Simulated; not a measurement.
Run report: W16O, geometry relaxation (part 1 of 4)

W16O (slab, 17 atoms in the cell), computed with DFT PBE+D3(BJ), scalar-relativistic, plane waves, PAW, spin-polarised.

The structure derives from an entry of the Crystallography Open Database. The input holds or restrains some coordinates. Forces given for the steps count only the free coordinates. It belongs to a series of runs on one base structure; here: 1 O a cell, anchor, over a bridge W-W site.

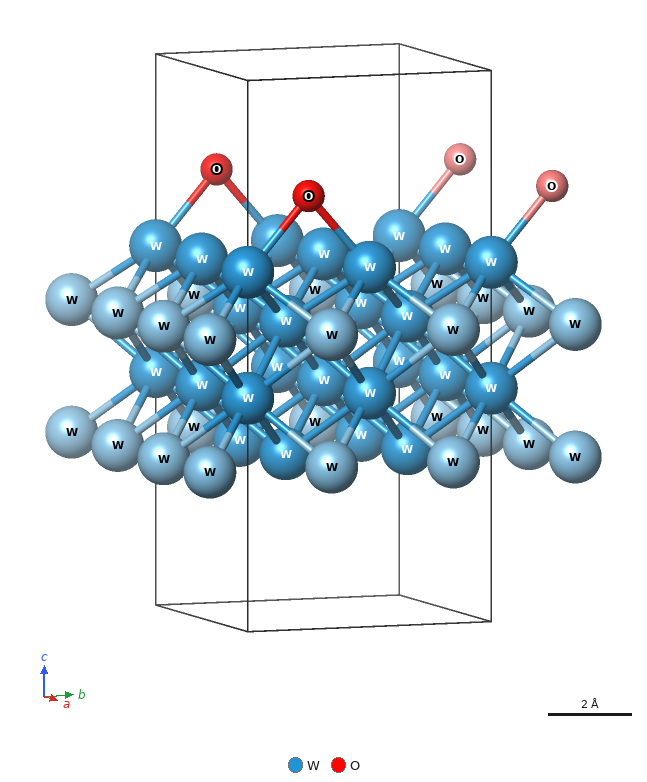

*The input geometry (ball-and-stick view of the cell of the calculation, with the vacuum cut short, seen slightly off an axis; neighbours outside the cell are drawn fainter). An atom can appear more than once, as a periodic image.*

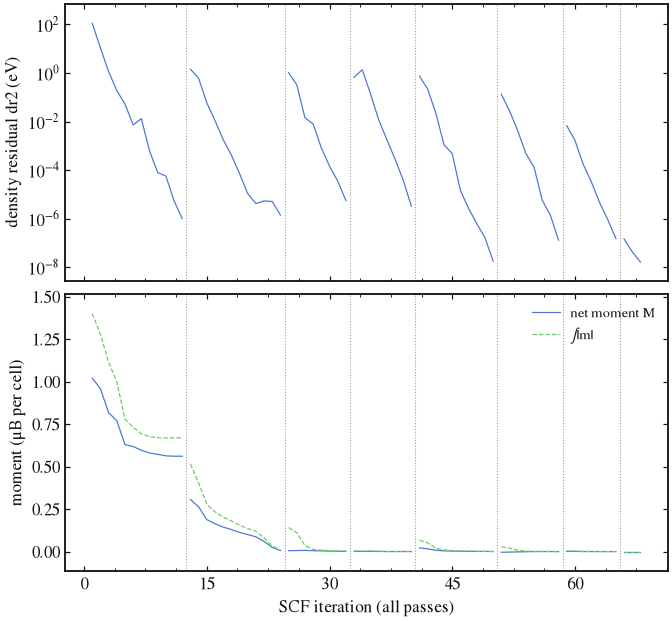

*Convergence of the self-consistent field: density residual dr2 and magnetic moment against the SCF iteration. The dotted lines part the SCF passes of the relaxation: geometry steps, rejected trials and re-solves on a re-selected basis.*

The 8 passes take 3 to 12 iterations each, 68 in all. The net moment goes from 1.0 to 0.0 μB per cell, and ∫|m| falls to zero.

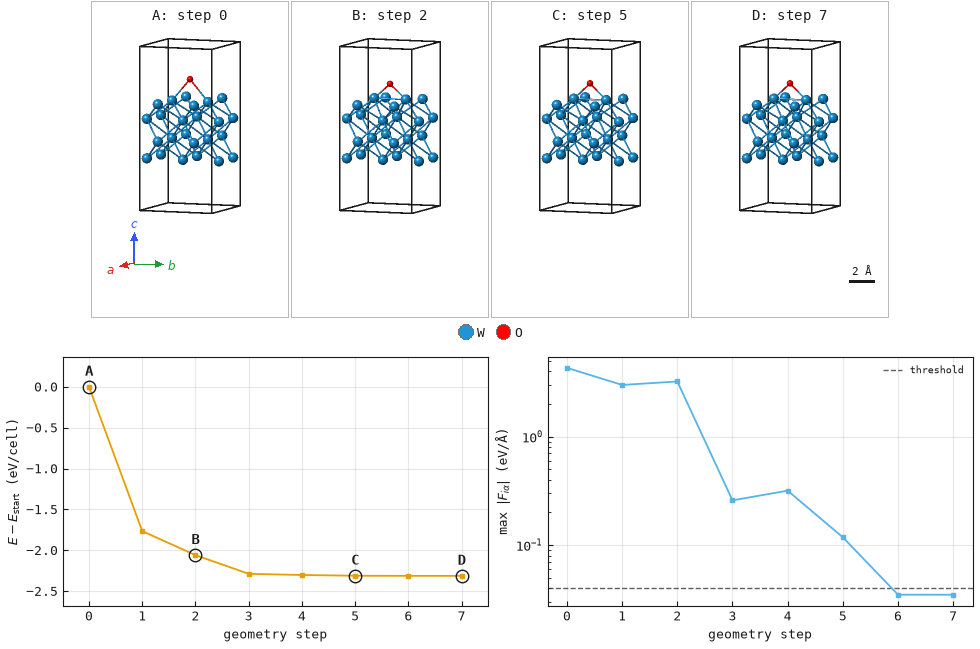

*Frames of the restrained relaxation (ball-and-stick view of the cell of the calculation, with the vacuum cut short (origin shifted), seen slightly off an axis) above the curves, on which the letters mark them (the first geometry is step 0 here and step 1 in the log).*

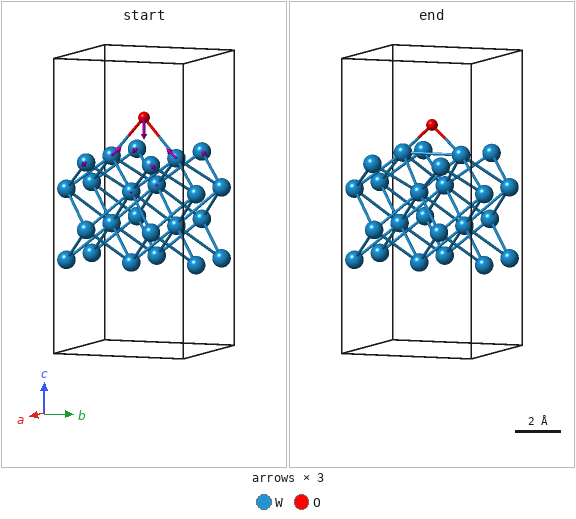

*Before (left) and after (right) the restrained relaxation, at one scale (ball-and-stick view of the cell of the calculation, with the vacuum cut short (origin shifted), seen slightly off an axis). The pink arrows give the displacements, magnified 3 times.*

The energy falls by 2.313 eV per cell of the calculation in 7 geometry steps. The largest force component goes from 4.3 to 0.035 eV/Å. O17 moves most: 0.34 Å. By element the largest moves are O 0.34 Å, W 0.22 Å. The lattice vectors keep their values. Among the contacts that change: W13–O17 2.395 → 1.933 Å, W13–W14 3.159 → 2.830 Å, W10–W13 2.646 → 2.815 Å, W10–W15 2.646 → 2.568 Å. Among the angles that change: W13–O17–W14 82.5° → 94.1°, W9–W13–W12 115.2° → 109.2°, W10–W13–W12 73.3° → 67.6°. (Atoms are counted from 1 in the order of the input.)

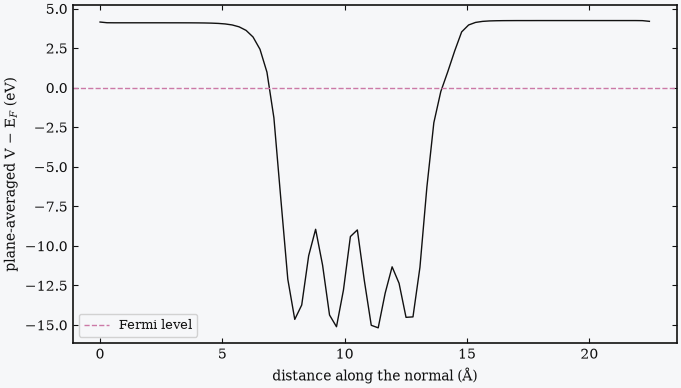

*Plane average of the electrostatic potential energy of an electron across the cell, from the Fermi level.*

The vacuum level lies 4.25 eV above the Fermi level on the upper side and 4.11 eV on the lower.

These pictures come from the run below.

**The input**
```yaml
crystal:
  lattice:
    - [6.3187499359, 0.0, 0.0]
    - [0.0, 6.3187499359, 0.0]
    - [0.0, 0.0, 22.739062452]
  atoms:
    - { symbol: W, position: [0.25, 0.75, 0.3518174954] }
    - { symbol: W, position: [0.25, 0.25, 0.3518174954] }
    - { symbol: W, position: [0.75, 0.75, 0.3518174954] }
    - { symbol: W, position: [0.75, 0.25, 0.3518174954] }
    - { symbol: W, position: [0.5, 0.5, 0.4212877072] }
    - { symbol: W, position: [0.5, 0.0, 0.4212877072] }
    - { symbol: W, position: [0.0, 0.5, 0.4212877072] }
    - { symbol: W, position: [0.0, 0.0, 0.4212877072] }
    - { symbol: W, position: [0.75, 0.25, 0.4941014665] }
    - { symbol: W, position: [0.75, 0.75, 0.4941014665] }
    - { symbol: W, position: [0.25, 0.25, 0.4941014665] }
    - { symbol: W, position: [0.25, 0.75, 0.4941014665] }
    - { symbol: W, position: [0.0, 0.0, 0.5564681947] }
    - { symbol: W, position: [0.0, 0.5, 0.5564681947] }
    - { symbol: W, position: [0.5, 0.0, 0.5564681947] }
    - { symbol: W, position: [0.5, 0.5, 0.5564681947] }
    - { symbol: O, position: [0.0, 0.25, 0.6356271311], spin: 2.0 }
basis:
  ecutwfc: 420
kpoints:
  mp_grid: { grid: [3, 3, 1] }
hamiltonian:
  xc: pbe
  dispersion: d3bj
scf:
  occupations: { method: gaussian, width: 0.1 }
output:
  forces: true
  eigenvalues: true
  populations: true
magnetization:
  spin_polarized: true
relax:
  adjacent_minimum: "off"
  f_tol: 0.04
  max_steps: 100
  constraints: [{ sites: [0, 1, 2, 3, 4, 5, 6, 7] }]
efield:
  axis: 3
  dipole_correction: true
  ramp_width: 0.04
```

Command:
```bash
dft run input.yaml --threads 8 --pin off --max-ram 20480MiB --backend cpu --events-out ev --progress --plain --runs-dir out
```

**What the program printed**
```
Engine: dft, x86_64-unknown-linux-gnu
Pseudopotentials: kind: paw
Pseudopotential: W, paw, valence charge 14, recommended cutoff 420 eV (normal), W.paw
Pseudopotential: O, paw, valence charge 6, recommended cutoff 420 eV (normal), O.paw
Functional definition: PBE
  parameter kappa = 0.804
  parameter beta = 0.06672455060314922
  exchange = pbe_x(kappa = kappa, mu = beta*pi^2/3)
  correlation = pbe_c(beta = beta)
Crystal: 17 atoms, lattice volume = 907.893 Å³
Basis set: ecut = 420 eV, 17799 PW (Γ), exchange–correlation on 90×90×320 points (8 copies of the dense FFT grid, shifted against one another)
Bands: 140, of which v1, the nominal top of the filled ones, is band 115 counted from 1 (114 counted from 0)
Symmetry: 4 space group operations
k-points: 4 of 9
Non-local potential: W, projectors of the file, l = 0: 3, l = 1: 2, l = 2: 2, l = 3: 1
Non-local potential: O, projectors of the file, l = 0: 2, l = 1: 2, l = 2: 1
PAW form: soft (Blöchl's): semilocal exchange-correlation on the pseudo side does not see the compensation charge
PAW one-centre angular grid: W, 590 points (default); XC on 64 Gauss nodes
PAW one-centre angular grid: O, 110 points (default); XC on 64 Gauss nodes
Initial density: superposition of atomic densities (neutral atoms: chi_scale 0, normalization atom)
Starting moments: Σ|m| = 2 μB on 1 of 17 sites
Initial wavefunctions: pseudopotential atomic-orbital guess
Functional: x = pbe(κ = 0.804, μ = 0.2195149727645171), c = pbe(β = 0.06672455060314922)
SCF iter   1: F=—  HF=-166721.445108 eV  |F-HF|=—  |Δ(HF+E_count)|=         —  Δρ=2.61e-2 (↑2.32e-2 ↓2.61e-2)  dr2=1.11e2  dr2_m=7.41e-1  M=1.021 μB ∫|m|=1.400 μB  β_m=0.61  ethr=3.10e-3  p=-0.000 e·Å  D=-6.35e-8 V/Å  ΔV_dip=0.00 eV  dr2_dipole=6.56e0  V_vac-E_F(+/−)=6.82/6.82 eV  ⟨swp⟩=9.8  Hψ=5569  notcnv=0  defer=1
Mixer restart at iter 1: flushing history
efield: sawtooth ramp at fractional position 0.9737 (placed from the atoms, in the widest stretch of the axis that holds none; the zero of the levels goes with the place), width 0.0400; the density the first Hamiltonian is built on has a dipole p = -0.000 e·Å; the dipole correction subtracts the counter field D = -6.35e-8 V/Å, which shifts the + side's vacuum level by +0.00 eV against the − side's; the planar-averaged density in the ramp window peaks in size at 5.9e-7 e/Å³
preconditioner: auto → LDOS  [metal: Δε(μ)=0.017 eV  Ē_g=5.160 eV  σ=0.100 eV  W_gap=0.10  n_scr=138 (ndim 8)  ℏωp=12.4 eV  f_vac=0.604  D(μ)=9.33/eV (n_scr^D=36)]
spin=Collinear: LDOS preconditioning applied to the charge; magnetization (m = ρ↑ − ρ↓) channel mixes plain (no charge-response kernel on spin).
SCF iter   2: F=—  HF=-166711.669471 eV  |F-HF|=—  |Δ(HF+E_count)|=    9.78e0  Δρ=1.43e-2 (↑1.30e-2 ↓1.43e-2)  dr2=1.07e1  dr2_m=2.92e-1  M=0.958 μB ∫|m|=1.279 μB  β_m=0.39  ethr=3.10e-3  p=-0.180 e·Å  D=-3.60e-2 V/Å  ΔV_dip=0.82 eV  dr2_dipole=4.87e-1  V_vac-E_F(+/−)=5.92/5.10 eV  ⟨swp⟩=4.5  Hψ=2455  notcnv=0  defer=136
density mixer auto → msr1: a metal under ldos (density of states about μ 1.81 of a free-electron gas's, 138 screened modes)
SCF iter   3: F=—  HF=-166710.198063 eV  |F-HF|=—  |Δ(HF+E_count)|=    1.47e0  Δρ=7.00e-3 (↑7.00e-3 ↓6.84e-3)  dr2=1.14e0  dr2_m=1.28e-1  M=0.817 μB ∫|m|=1.113 μB  β_m=0.49  ethr=3.10e-3  p=-0.271 e·Å  D=-5.41e-2 V/Å  ΔV_dip=1.23 eV  dr2_dipole=6.05e-2  V_vac-E_F(+/−)=5.37/4.14 eV  ⟨swp⟩=3.0  Hψ=1644  notcnv=0  defer=139
SCF iter   4: F=—  HF=-166710.289550 eV  |F-HF|=—  |Δ(HF+E_count)|=   9.15e-2  Δρ=3.94e-3 (↑3.94e-3 ↓3.78e-3)  dr2=1.87e-1  dr2_m=7.19e-2  M=0.770 μB ∫|m|=0.999 μB  β_m=0.66  ethr=4.94e-4  p=-0.233 e·Å  D=-4.64e-2 V/Å  ΔV_dip=1.06 eV  dr2_dipole=3.62e-4  V_vac-E_F(+/−)=5.28/4.23 eV  ⟨swp⟩=3.8  Hψ=1939  notcnv=0  defer=131
SCF iter   5: F=—  HF=-166710.409292 eV  |F-HF|=—  |Δ(HF+E_count)|=         —  Δρ=3.02e-3 (↑2.15e-3 ↓3.02e-3)  dr2=5.23e-2  dr2_m=5.11e-2  M=0.629 μB ∫|m|=0.779 μB  β_m=0.66  ethr=8.12e-5  p=-0.242 e·Å  D=-4.82e-2 V/Å  ΔV_dip=1.10 eV  dr2_dipole=1.41e-3  V_vac-E_F(+/−)=5.27/4.17 eV  ⟨swp⟩=2.5  Hψ=1739  notcnv=0  defer=131
SCF iter   6: F=—  HF=-166710.404606 eV  |F-HF|=—  |Δ(HF+E_count)|=   4.69e-3  Δρ=1.41e-3 (↑1.02e-3 ↓1.41e-3)  dr2=7.25e-3  dr2_m=1.13e-2  M=0.618 μB ∫|m|=0.731 μB  β_m=0.83  ethr=2.28e-5  p=-0.246 e·Å  D=-4.91e-2 V/Å  ΔV_dip=1.12 eV  dr2_dipole=1.63e-4  V_vac-E_F(+/−)=5.27/4.15 eV  ⟨swp⟩=3.0  Hψ=1657  notcnv=0  defer=130
SCF iter   7: F=—  HF=-166710.408914 eV  |F-HF|=—  |Δ(HF+E_count)|=   4.31e-3  Δρ=6.96e-4 (↑5.33e-4 ↓6.96e-4)  dr2=1.32e-2  dr2_m=2.32e-3  M=0.596 μB ∫|m|=0.693 μB  β_m=0.75  ethr=3.15e-6  p=-0.246 e·Å  D=-4.90e-2 V/Å  ΔV_dip=1.11 eV  dr2_dipole=2.74e-6  V_vac-E_F(+/−)=5.30/4.18 eV  ⟨swp⟩=3.0  Hψ=2226  notcnv=0  defer=130
SCF iter   8: F=—  HF=-166710.407217 eV  |F-HF|=—  |Δ(HF+E_count)|=   1.70e-3  Δρ=2.66e-4 (↑2.26e-4 ↓2.66e-4)  dr2=6.18e-4  dr2_m=4.48e-4  M=0.580 μB ∫|m|=0.676 μB  β_m=0.72  ethr=3.15e-6  p=-0.250 e·Å  D=-4.98e-2 V/Å  ΔV_dip=1.13 eV  dr2_dipole=5.38e-6  V_vac-E_F(+/−)=5.31/4.17 eV  ⟨swp⟩=2.0  Hψ=1705  notcnv=0  defer=130
SCF iter   9: F=—  HF=-166710.407296 eV  |F-HF|=—  |Δ(HF+E_count)|=   7.87e-5  Δρ=1.06e-4 (↑1.06e-4 ↓1.04e-4)  dr2=7.86e-5  dr2_m=8.12e-5  M=0.572 μB ∫|m|=0.670 μB  β_m=0.86  ethr=2.69e-7  p=-0.251 e·Å  D=-5.01e-2 V/Å  ΔV_dip=1.14 eV  dr2_dipole=7.75e-7  V_vac-E_F(+/−)=5.31/4.17 eV  ⟨swp⟩=3.0  Hψ=1928  notcnv=0  defer=130
SCF iter  10: F=—  HF=-166710.407363 eV  |F-HF|=—  |Δ(HF+E_count)|=   6.68e-5  Δρ=3.21e-5 (↑2.51e-5 ↓3.21e-5)  dr2=5.70e-5  dr2_m=1.81e-6  M=0.563 μB ∫|m|=0.668 μB  β_m=0.80  ethr=3.42e-8  p=-0.253 e·Å  D=-5.04e-2 V/Å  ΔV_dip=1.15 eV  dr2_dipole=2.59e-6  V_vac-E_F(+/−)=5.31/4.17 eV  ⟨swp⟩=3.1  Hψ=2229  notcnv=0  defer=130
SCF iter  11: F=—  HF=-166710.407368 eV  |F-HF|=—  |Δ(HF+E_count)|=   5.00e-6  Δρ=1.36e-5 (↑1.36e-5 ↓1.24e-5)  dr2=5.39e-6  dr2_m=7.49e-7  M=0.561 μB ∫|m|=0.669 μB  β_m=0.80  ethr=2.48e-8  p=-0.253 e·Å  D=-5.04e-2 V/Å  ΔV_dip=1.15 eV  dr2_dipole=2.77e-8  V_vac-E_F(+/−)=5.31/4.17 eV  ⟨swp⟩=2.0  Hψ=1528  notcnv=0  defer=130
SCF iter  12: F=-166710.407372 eV  HF=-166710.407372 eV  |F-HF|=1.61e-7  |Δ(HF+E_count)|=   4.54e-6  Δρ=4.91e-6 (↑4.91e-6 ↓4.06e-6)  dr2=9.96e-7  dr2_m=8.19e-8  M=0.561 μB ∫|m|=0.669 μB  ethr=2.34e-9  p=-0.253 e·Å  D=-5.04e-2 V/Å  ΔV_dip=1.15 eV  dr2_dipole=4.82e-8  V_vac-E_F(+/−)=5.31/4.17 eV  ⟨swp⟩=31.8  Hψ=6522  notcnv=0
the search or the solves at the SCF's close seem to have found levels that the self-consistency loop had missed (the run counts 2). By its estimate they hold under 1e-12 electrons; where the run keeps them, the occupations were computed again with them
SCF 1 converged in 12 iterations: F = -166710.407372 eV  dr2 = 9.96e-7
  greatest PAW one-centre occupation: 1.000 electrons in one spin orbital (limit 2), on the W atom at site 5 (counted from 0), in its partial waves of l = 0
relax step   1: F+E_penalty+E_count = -166710.40737222 eV  Δ(F+E_penalty+E_count) = +0.000e0 eV  max|allowed force component| = 4.311e0 eV/Å  Δτ_max = 0.0000 Å  (12 SCF iters, dr2 threshold 4.00e-5 eV, accepted)
Initial density: handed on by an earlier stage of this run
Starting moments: Σ|m| = 2 μB on 1 of 17 sites; this step starts from the density that it was given
Initial wavefunctions: those handed on with the density
iter 1 solved again at ethr=6.29e-4 eV; its pass at ethr=3.10e-3 eV (dr2=1.45e0 eV) is discarded
```

Time and hardware: the PBE+D3(BJ) relaxation behind this (17 atoms in its input) took 3.2 min (wall time) on 8 threads of Intel Xeon Platinum 8259CL (Skylake/Cascade Lake), with a peak memory of 4.1 GiB. The host was shared, and the program was a development build.
